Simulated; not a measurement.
# C₂H₄AlNO: one molecule under many settings

How do the results and run time of C₂H₄AlNO respond when the settings are drawn wide?

Program: an electronic-structure code, Gaussian basis. Level of theory: the settings change from run to run. These are calculated values, not measurements.

### 1 The relaxed structure

An earlier PBE0-D4 in a triple-zeta def2 set relaxation fixed the geometry.

9 atoms, charge 0, spin multiplicity 1.

Atoms are counted from 1 here; the program's logs count them from 0.

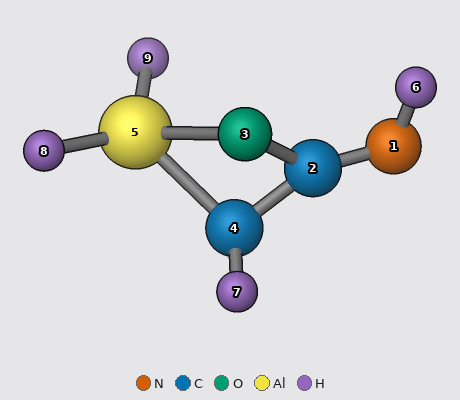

The structure; nitrogen orange, carbon blue, oxygen teal, aluminium yellow, hydrogen purple; atoms are numbered from 1 in the order of the file.

### 2 B3LYP/def2-mTZVP

Options: a point charge of 1.00 e beside it, D3(BJ) with three-body dispersion, the search for lower states set to full.

File in.yaml:

```yaml
crystal:
  periodic: [false, false, false]
  atoms:
    - {symbol: N, position_ang: [0.884534, 2.023223, 0.113432]}
    - {symbol: C, position_ang: [0.635908, 0.831002, -0.102054]}
    - {symbol: O, position_ang: [0.589396, -0.348458, 0.656578]}
    - {symbol: C, position_ang: [0.309432, -0.228854, -0.983231]}
    - {symbol: Al, position_ang: [-1.132274, -1.073309, 0.078681]}
    - {symbol: H, position_ang: [1.077842, 2.208940, 1.094878]}
    - {symbol: H, position_ang: [1.136939, -0.662256, -1.541805]}
    - {symbol: H, position_ang: [-1.093355, -2.650827, 0.121614]}
    - {symbol: H, position_ang: [-2.319920, -0.145760, 0.544807]}
basis:
  gaussian: {orbitals: def2-mTZVP, point_charges: [{charge: 1.00, position_ang: [4.510, 0.867, -0.127]}]}
hamiltonian: {xc: {name: B3LYP}, dispersion: d3bjatm}
scf: {lower_state_search: full}
```

Command:

```
$ dft run in.yaml --threads 2 --pin off --events-out ev --progress --plain --max-ram 4352MiB
```

The log of the run:

```text
Functional definition: B3LYP
  name "B3LYP"
  cite "Stephens, Devlin, Chabalowski & Frisch, J. Phys. Chem. 98, 11623 (1994) doi:10.1021/j100096a001"
  cite "Becke, Phys. Rev. A 38, 3098 (1988) doi:10.1103/PhysRevA.38.3098"
  cite "Lee, Yang & Parr, Phys. Rev. B 37, 785 (1988) doi:10.1103/PhysRevB.37.785"
  cite "Vosko, Wilk & Nusair, Can. J. Phys. 58, 1200 (1980) doi:10.1139/p80-159"
  parameter a0 = 0.2
  parameter ax = 0.72
  parameter ac = 0.81
  exchange = (1 - a0 - ax)*slater_x + ax*b88_x + a0*exact_x
  correlation = (1 - ac)*vwn_rpa_c + ac*lyp_c
1082 factors; their error is unknown
mean field evaluation 1: about -12266.2392 eV, gradient 6.0e1 eV
mean field evaluation 2: about -12259.7114 eV, gradient 8.0e1 eV
mean field evaluation 4: about -12273.2871 eV, gradient 5.0e0 eV
mean field evaluation 8: about -12273.3431 eV, gradient 1.2e-1 eV
mean field evaluation 16: about -12273.3733 eV, gradient 9.9e-5 eV
mean field -12273.37332137 eV, -451.0381503693 hartree, gradient 3.1e-5 eV, S^2 0.000000; 0 other end points of the search recorded, 0 dependent functions left out
reference -12273.37359155 eV, -451.0381602981 hartree; 22, 22 occupied and 93, 93 virtual orbitals, 1082 factors
Total energy: -12273.68189705 eV, -451.0494903163 hartree
```

It took 2 s on 2 threads of Arm Neoverse V1, shared host.

### 3 wPBEh/cc-pVTZ-DK

Options: atoms shaken by 0.03 Å, high accuracy.

File in.yaml:

```yaml
crystal:
  periodic: [false, false, false]
  atoms:
    - {symbol: N, position_ang: [0.924698, 2.085138, 0.099699]}
    - {symbol: C, position_ang: [0.656170, 0.806602, -0.089766]}
    - {symbol: O, position_ang: [0.567158, -0.298564, 0.634609]}
    - {symbol: C, position_ang: [0.337085, -0.225868, -0.981556]}
    - {symbol: Al, position_ang: [-1.082006, -1.026511, 0.087927]}
    - {symbol: H, position_ang: [1.085333, 2.214075, 1.113004]}
    - {symbol: H, position_ang: [1.153480, -0.654671, -1.542808]}
    - {symbol: H, position_ang: [-1.100257, -2.649108, 0.150764]}
    - {symbol: H, position_ang: [-2.365100, -0.187187, 0.583895]}
basis:
  gaussian: {orbitals: cc-pVTZ-DK}
hamiltonian: {xc: {name: wPBEh}}
accuracy: high
```

Same command.

The log of the run (excerpt; [...] marks lines left out):

```text
Functional definition: wPBEh
  name "wPBEh"
  cite "Heyd, Scuseria & Ernzerhof, J. Chem. Phys. 118, 8207 (2003) doi:10.1063/1.1564060"
  cite "Krukau, Vydrov, Izmaylov & Scuseria, J. Chem. Phys. 125, 224106 (2006) doi:10.1063/1.2404663"
  cite "Heyd & Scuseria, J. Chem. Phys. 120, 7274 (2004) doi:10.1063/1.1668634"
  cite "Ernzerhof & Perdew, J. Chem. Phys. 109, 3313 (1998) doi:10.1063/1.476928"
  cite "Perdew, Burke & Ernzerhof, Phys. Rev. Lett. 77, 3865 (1996) doi:10.1103/PhysRevLett.77.3865"
  parent pbe
[...]
3737 factors; integrals over basis functions are off by at most 3.7e-9 eV
111 factors; integrals over basis functions are off by at most 1.2e-9 eV
[...]
mean field -12279.04619632 eV, -451.2466246782 hartree, gradient 4.8e-8 eV, S^2 0.000000; 0 other end points of the search recorded, 0 dependent functions left out
reference -12279.04620060 eV, -451.2466248354 hartree; 22, 22 occupied and 188, 188 virtual orbitals, 3737 factors
Total energy: -12279.04620060 eV, -451.2466248354 hartree
Relativity: scalar
```

It took 19 s on 2 threads of Arm Neoverse V1, shared host; peak memory 1.3 GiB.

### 4 PBEsol/def2-SVPD

Set apart from the defaults: atoms shaken by 0.15 Å.

File in.yaml:

```yaml
crystal:
  periodic: [false, false, false]
  atoms:
    - {symbol: N, position_ang: [0.835965, 2.255160, 0.213633]}
    - {symbol: C, position_ang: [0.776423, 0.786606, -0.198942]}
    - {symbol: O, position_ang: [0.806926, -0.375116, 0.435201]}
    - {symbol: C, position_ang: [0.444711, -0.397204, -0.947550]}
    - {symbol: Al, position_ang: [-1.155737, -0.958589, 0.062719]}
    - {symbol: H, position_ang: [1.097938, 2.216514, 1.392680]}
    - {symbol: H, position_ang: [1.142884, -0.541311, -1.424713]}
    - {symbol: H, position_ang: [-1.065551, -2.596704, 0.012167]}
    - {symbol: H, position_ang: [-2.428018, -0.175813, 0.568093]}
basis:
  gaussian: {orbitals: def2-SVPD}
hamiltonian: {xc: {name: PBEsol}}
output: {forces: true}
```

The command is unchanged.

The log of the run (excerpt; [...] marks lines left out):

```text
Functional definition: PBEsol
  name "PBEsol"
  cite "Perdew et al., Phys. Rev. Lett. 100, 136406 (2008) doi:10.1103/PhysRevLett.100.136406"
  cite "Perdew, Burke & Ernzerhof, Phys. Rev. Lett. 77, 3865 (1996) doi:10.1103/PhysRevLett.77.3865"
  parent pbesol
[...]
1183 factors; their error is unknown
[...]
mean field -12215.57041425 eV, -448.9139327127 hartree, gradient 4.6e-5 eV, S^2 0.000000; 0 other end points of the search recorded, 0 dependent functions left out
[...]
reference -12215.57047236 eV, -448.9139348483 hartree; 22, 22 occupied and 117, 117 virtual orbitals, 1183 factors
Total energy: -12215.57047236 eV, -448.9139348483 hartree
Atom 0 at     0.835965     2.255160     0.213633 Å, force     0.551663    -7.578702     1.045436 eV/Å
Atom 1 at     0.776423     0.786606    -0.198942 Å, force    -0.570563     9.384154     2.325194 eV/Å
Atom 2 at     0.806926    -0.375116     0.435201 Å, force     1.387837    -1.539977     5.141074 eV/Å
Atom 3 at     0.444711    -0.397204    -0.947550 Å, force   -14.041376     4.684648     5.894100 eV/Å
Atom 4 at    -1.155737    -0.958589     0.062719 Å, force    -0.020222    -1.385467    -0.778494 eV/Å
Atom 5 at     1.097938     2.216514     1.392680 Å, force    -0.804147    -0.234640    -3.723682 eV/Å
Atom 6 at     1.142884    -0.541311    -1.424713 Å, force    13.405556    -4.191390   -10.283494 eV/Å
Atom 7 at    -1.065551    -2.596704     0.012167 Å, force    -0.039790     0.484079     0.300072 eV/Å
Atom 8 at    -2.428018    -0.175813     0.568093 Å, force     0.131042     0.377295     0.079794 eV/Å
Dipole moment:     0.033097    -0.270673     0.085924 e Å
```

Run time: 2.6 s. Hardware: 2 threads of Arm Neoverse V1, shared host.

Largest force 17.408 eV/Å, dipole 1.37 D.

### 5 B3LYP5/def2-TZVPD

This run has unrestricted orbitals, relativity set to scalar.

File in.yaml:

```yaml
crystal:
  periodic: [false, false, false]
  atoms:
    - {symbol: N, position_ang: [0.884534, 2.023223, 0.113432]}
    - {symbol: C, position_ang: [0.635908, 0.831002, -0.102054]}
    - {symbol: O, position_ang: [0.589396, -0.348458, 0.656578]}
    - {symbol: C, position_ang: [0.309432, -0.228854, -0.983231]}
    - {symbol: Al, position_ang: [-1.132274, -1.073309, 0.078681]}
    - {symbol: H, position_ang: [1.077842, 2.208940, 1.094878]}
    - {symbol: H, position_ang: [1.136939, -0.662256, -1.541805]}
    - {symbol: H, position_ang: [-1.093355, -2.650827, 0.121614]}
    - {symbol: H, position_ang: [-2.319920, -0.145760, 0.544807]}
basis:
  gaussian: {orbitals: def2-TZVPD}
magnetization: {spin_polarized: true, initial_magnetization: 0}
hamiltonian: {xc: {name: B3LYP5}, pseudopotentials: {relativity: scalar}}
output: {forces: true}
```

Same command.

The log of the run (excerpt; [...] marks lines left out):

```text
Functional definition: B3LYP5
  name "B3LYP5"
  cite "Stephens, Devlin, Chabalowski & Frisch, J. Phys. Chem. 98, 11623 (1994) doi:10.1021/j100096a001"
  cite "Becke, Phys. Rev. A 38, 3098 (1988) doi:10.1103/PhysRevA.38.3098"
  cite "Lee, Yang & Parr, Phys. Rev. B 37, 785 (1988) doi:10.1103/PhysRevB.37.785"
  cite "Vosko, Wilk & Nusair, Can. J. Phys. 58, 1200 (1980) doi:10.1139/p80-159"
[...]
1195 factors; their error is unknown
[...]
mean field -12283.19380599 eV, -451.3990465224 hartree, gradient 2.8e-5 eV, S^2 0.000000; 0 other end points of the search recorded, 0 dependent functions left out
[...]
reference -12283.19410268 eV, -451.3990574256 hartree; 22, 22 occupied and 208, 208 virtual orbitals, 1195 factors
Total energy: -12283.19410268 eV, -451.3990574256 hartree
Relativity: scalar
Atom 0 at     0.884534     2.023223     0.113432 Å, force     0.037284     0.171380     0.019002 eV/Å
Atom 1 at     0.635908     0.831002    -0.102054 Å, force     0.046381     0.099251    -0.201302 eV/Å
Atom 2 at     0.589396    -0.348458     0.656578 Å, force     0.070718    -0.231354     0.536019 eV/Å
Atom 3 at     0.309432    -0.228854    -0.983231 Å, force     0.022699     0.000578    -0.429034 eV/Å
Atom 4 at    -1.132274    -1.073309     0.078681 Å, force    -0.184766    -0.145911     0.057732 eV/Å
Atom 5 at     1.077842     2.208940     1.094878 Å, force     0.019052     0.063392     0.054700 eV/Å
Atom 6 at     1.136939    -0.662256    -1.541805 Å, force    -0.045299     0.023456    -0.006896 eV/Å
Atom 7 at    -1.093355    -2.650827     0.121614 Å, force    -0.018171     0.082294    -0.001531 eV/Å
Atom 8 at    -2.319920    -0.145760     0.544807 Å, force     0.052102    -0.063086    -0.028691 eV/Å
Dipole moment:     0.156340    -0.146234    -0.032688 e Å
```

It took 13 s on 2 threads of Arm Neoverse V1, shared host; peak memory 0.7 GiB.

Largest force 0.588 eV/Å, dipole 1.04 D, ⟨S²⟩ 0.000.

### 6 revPBE0/x2c-TZVPPall

This run has finite nuclei, relativity set to scalar.

Changes to in.yaml since step 5:

```diff
@@ -13,5 +13,4 @@
 basis:
-  gaussian: {orbitals: def2-TZVPD}
-magnetization: {spin_polarized: true, initial_magnetization: 0}
-hamiltonian: {xc: {name: B3LYP5}, pseudopotentials: {relativity: scalar}}
+  gaussian: {orbitals: x2c-TZVPPall, nuclear_model: gaussian}
+hamiltonian: {xc: {name: revPBE0}, pseudopotentials: {relativity: scalar}}
 output: {forces: true}
```

Launched as before.

The log of the run (excerpt; [...] marks lines left out):

```text
Functional definition: revPBE0
  name "revPBE0"
  cite "Zhang & Yang, Phys. Rev. Lett. 80, 890 (1998) doi:10.1103/PhysRevLett.80.890"
  cite "Adamo & Barone, J. Chem. Phys. 110, 6158 (1999) doi:10.1063/1.478522"
  cite "Perdew, Burke & Ernzerhof, Phys. Rev. Lett. 77, 3865 (1996) doi:10.1103/PhysRevLett.77.3865"
[...]
1188 factors; their error is unknown
[...]
mean field -12284.21992002 eV, -451.4367555176 hartree, gradient 1.8e-5 eV, S^2 0.000000; 0 other end points of the search recorded, 0 dependent functions left out
[...]
reference -12284.21996163 eV, -451.4367570467 hartree; 22, 22 occupied and 200, 200 virtual orbitals, 1188 factors
Total energy: -12284.21996163 eV, -451.4367570467 hartree
Relativity: scalar
Atom 0 at     0.884534     2.023223     0.113432 Å, force     0.058150     0.249580     0.046384 eV/Å
Atom 1 at     0.635908     0.831002    -0.102054 Å, force     0.011966    -0.006158    -0.008744 eV/Å
Atom 2 at     0.589396    -0.348458     0.656578 Å, force     0.072745    -0.085074     0.137251 eV/Å
Atom 3 at     0.309432    -0.228854    -0.983231 Å, force     0.009065    -0.069732    -0.162299 eV/Å
Atom 4 at    -1.132274    -1.073309     0.078681 Å, force    -0.103767    -0.060383     0.004756 eV/Å
Atom 5 at     1.077842     2.208940     1.094878 Å, force    -0.007001    -0.013804    -0.026399 eV/Å
Atom 6 at     1.136939    -0.662256    -1.541805 Å, force    -0.007549     0.007020     0.004091 eV/Å
Atom 7 at    -1.093355    -2.650827     0.121614 Å, force    -0.011797    -0.016981     0.001033 eV/Å
Atom 8 at    -2.319920    -0.145760     0.544807 Å, force    -0.021813    -0.004468     0.003926 eV/Å
Dipole moment:     0.171238    -0.138032    -0.015938 e Å
```

Run time: 6 s. Hardware: 2 threads of Arm Neoverse V1, shared host; peak memory 0.54 GiB.

Largest force 0.260 eV/Å, dipole 1.06 D.

### 7 PBE0/def2-mTZVP

Options: charge +1, multiplicity 2, atoms shaken by 0.08 Å, D4 dispersion, relativity set to none.

File in.yaml:

```yaml
crystal:
  periodic: [false, false, false]
  atoms:
    - {symbol: N, position_ang: [0.830652, 2.027060, 0.118634]}
    - {symbol: C, position_ang: [0.532437, 0.809616, -0.071762]}
    - {symbol: O, position_ang: [0.699627, -0.409628, 0.647639]}
    - {symbol: C, position_ang: [0.304185, -0.301519, -0.969479]}
    - {symbol: Al, position_ang: [-1.161748, -1.186925, 0.012536]}
    - {symbol: H, position_ang: [1.002981, 2.332352, 1.132371]}
    - {symbol: H, position_ang: [1.109028, -0.752016, -1.545754]}
    - {symbol: H, position_ang: [-1.193052, -2.717474, 0.144177]}
    - {symbol: H, position_ang: [-2.316173, -0.243749, 0.484532]}
basis:
  gaussian: {orbitals: def2-mTZVP}
total_charge: 1
magnetization: {spin_polarized: true, initial_magnetization: 1}
hamiltonian: {xc: {name: PBE0}, dispersion: d4, pseudopotentials: {relativity: none}}
output: {forces: true}
```

Same command.

The log of the run (excerpt; [...] marks lines left out):

```text
Functional definition: PBE0
  name "PBE0"
  cite "Adamo & Barone, J. Chem. Phys. 110, 6158 (1999) doi:10.1063/1.478522"
  cite "Perdew, Burke & Ernzerhof, Phys. Rev. Lett. 77, 3865 (1996) doi:10.1103/PhysRevLett.77.3865"
  parent pbe
[...]
1053 factors; integrals over basis functions are off by at most 1.1e-3 eV
[...]
mean field -12252.32968808 eV, -450.2648111096 hartree, gradient 5.1e-6 eV, S^2 0.760354; 7 other end points of the search recorded, 0 dependent functions left out
[...]
reference -12252.32972019 eV, -450.2648122896 hartree; 22, 21 occupied and 93, 94 virtual orbitals, 1053 factors
Total energy: -12252.46013479 eV, -450.2696049378 hartree
Atom 0 at     0.830652     2.027060     0.118634 Å, force    -0.951677    -3.125989     2.108050 eV/Å
Atom 1 at     0.532437     0.809616    -0.071762 Å, force     1.714293     1.202059    -0.543717 eV/Å
Atom 2 at     0.699627    -0.409628     0.647639 Å, force    -0.885011     1.165786    -1.275411 eV/Å
Atom 3 at     0.304185    -0.301519    -0.969479 Å, force     0.712998     0.963433     1.355666 eV/Å
Atom 4 at    -1.161748    -1.186925     0.012536 Å, force    -0.327298    -0.553870     0.342052 eV/Å
Atom 5 at     1.002981     2.332352     1.132371 Å, force    -0.043700     0.097815    -1.800623 eV/Å
Atom 6 at     1.109028    -0.752016    -1.545754 Å, force     0.003718     0.290959    -0.313935 eV/Å
Atom 7 at    -1.193052    -2.717474     0.144177 Å, force     0.117486    -0.583646     0.140979 eV/Å
Atom 8 at    -2.316173    -0.243749     0.484532 Å, force    -0.340809     0.543453    -0.013060 eV/Å
Dipole moment:    -0.023287     0.101840    -0.070087 e Å
```

Wall time 14 s (2 threads of Arm Neoverse V1, shared host).

Largest force 3.889 eV/Å, ⟨S²⟩ 0.760.

(Continued in part 2 of 2.)
